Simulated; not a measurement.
**Si: density, localisation and related maps**

Input

```
crystal:
  lattice:
    - [0.0, 2.7218511865, 2.7218511865]
    - [2.7218511865, 0.0, 2.7218511865]
    - [2.7218511865, 2.7218511865, 0.0]
  atoms:
    - { symbol: Si, position: [0.5, 0.5, 0.5] }
    - { symbol: Si, position: [0.75, 0.75, 0.75] }
hamiltonian:
  xc: hiss
  pseudopotentials: { kind: paw }
kpoints:
  mp_grid: { grid: [4, 4, 4] }
scf:
  occupations: { method: fermi_dirac, width: 0.05 }
  exx: { singularity: none }
output:
  forces: true
  stress: true
  eigenvalues: true
  write_density: true
  write_potential: true
  elf: true
  volumetric_format: npy
```

Launched as:

```sh
dft run input.yaml --threads 2 --pin off --max-ram 5632MiB --backend cpu --events-out ev --progress --plain --runs-dir out
```

Below, planes, directions and counts refer to the conventional cell (a = 5.44 Å, b = 5.44 Å, c = 5.44 Å, α = 90.00°, β = 90.00°, γ = 90.00°).

Space group Fd-3m; a structure from a database of computed crystals, not necessarily the ambient phase.

These are results of Kohn-Sham DFT of a periodic cell, HISS, built-in PAW, not measurements.

Core electrons are frozen (PAW), and the valence fields are smoothed inside the atomic spheres.

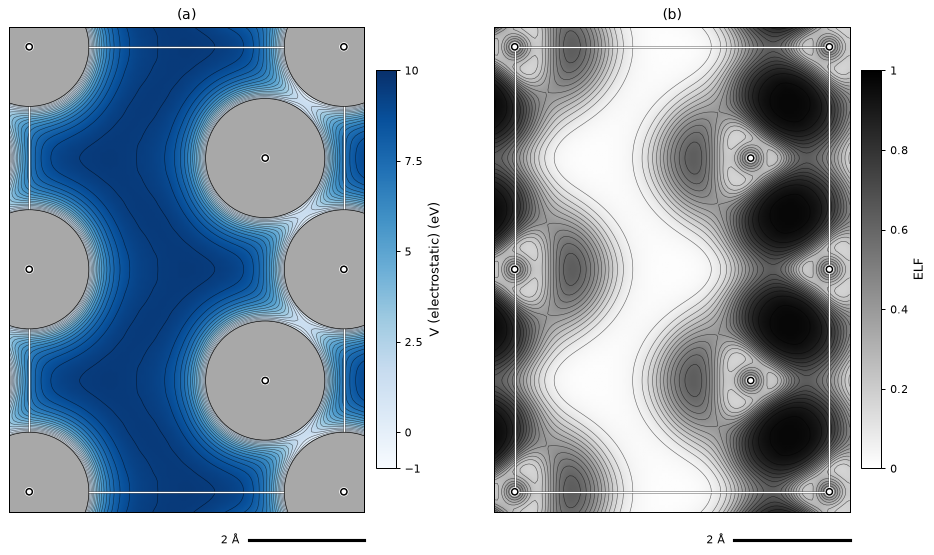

Figure 1. (a) electrostatic potential (local pseudopotential plus Hartree) felt by an electron; (b) electron localisation function on the (101) plane of the conventional cell. Circles mark the nuclei in the plane (Si). Grey discs cover the atomic cores in the potential map.

### Describe what can be read from this map.

The plane passes through Si nuclei. Si–Si (2.36 Å): the ELF peaks at about 1 between the atoms (a covalent bond). Outside the cores the potential energy rises away from the atoms and is highest about 2.3 Å from the nearest atoms; its zero is arbitrary.

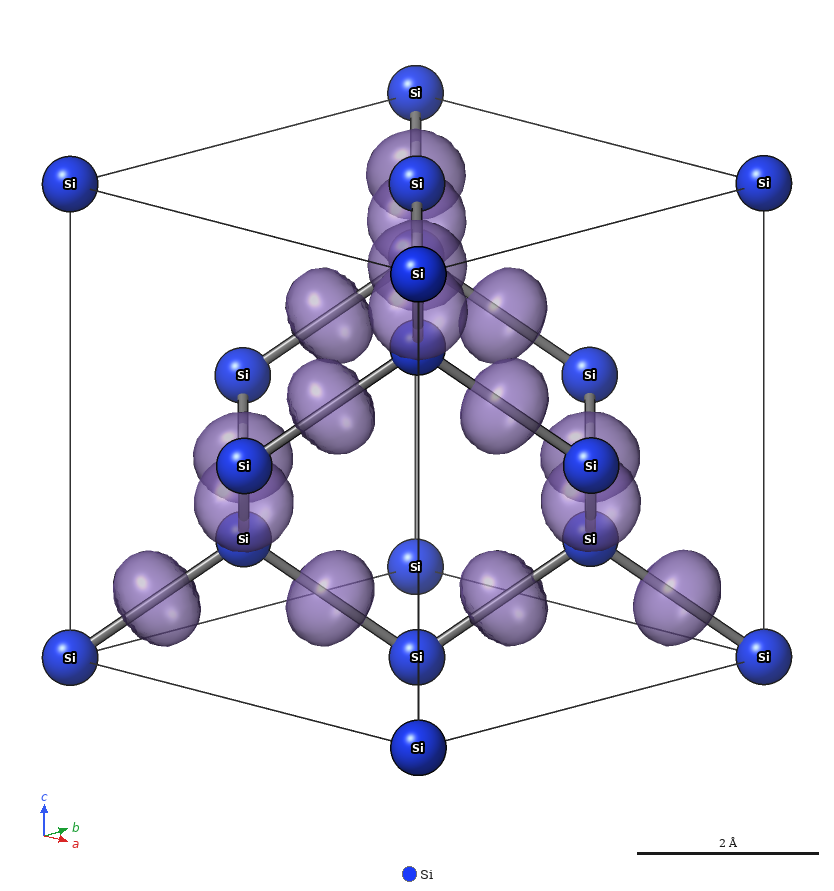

Figure 2. Isosurface of the electron localisation function at 0.9 (purple), seen at an oblique angle. Core shells and regions of very low density are left out. Sticks mark near contacts.

### Describe the localisation domains.

At this value the surface marks out 16 regions between bonded Si–Si atoms (shared pairs), counted in one cell of 8 atoms. Regions shared between cells count once.

### Does the calculation make it a metal, or give it a gap?

It is gapped, with a Kohn–Sham gap of 1.6 eV on the k-point mesh (the band edges may lie off the mesh, which would make the gap smaller).

Run time: the HISS single point behind this (2 atoms in its input) took 4.8 s (wall time) on 2 threads of AMD EPYC 7R43 (Zen 3). The host was shared, so the time is rough. The program was a development build.
